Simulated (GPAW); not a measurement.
# The band structure of Li₂Se

Li₂Se in the cubic space group Fm3̄m, with a = 6.005 Å. The plot shows bands computed with PBE in GPAW (a plane-wave cutoff of 600 eV). Dots are the computed points. Zero is the top of the valence band.

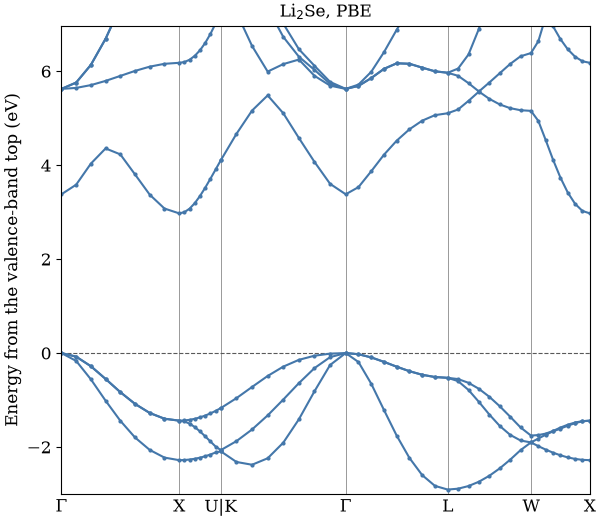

**Where on the path is the highest filled state?** At Γ.

**Where does the lowest empty state lie?** At X.

**Is the gap on this path direct, and how large is it?** Indirect, 2.97 eV; the smallest vertical gap is 3.38 eV.

Gaps from PBE tend to fall short of measured ones, often by a third or more. The run leaves out spin–orbit coupling, which splits some of these bands by up to a few tenths of an eV.

Measured cost of this study's runs, whether or not they are used above (GPAW, PBE, Li2Se, 3 atoms, cutoff 600 eV), all on 4 MPI ranks of Arm Neoverse V2, shared host:

| run | k-mesh | wall time |
| --- | --- | --- |
| SCF | 8×8×8 | 4.7 s |
| bands | – | 5.3 s |

Each time is that of one step. Some steps read the files of earlier runs, which need not all be listed here.
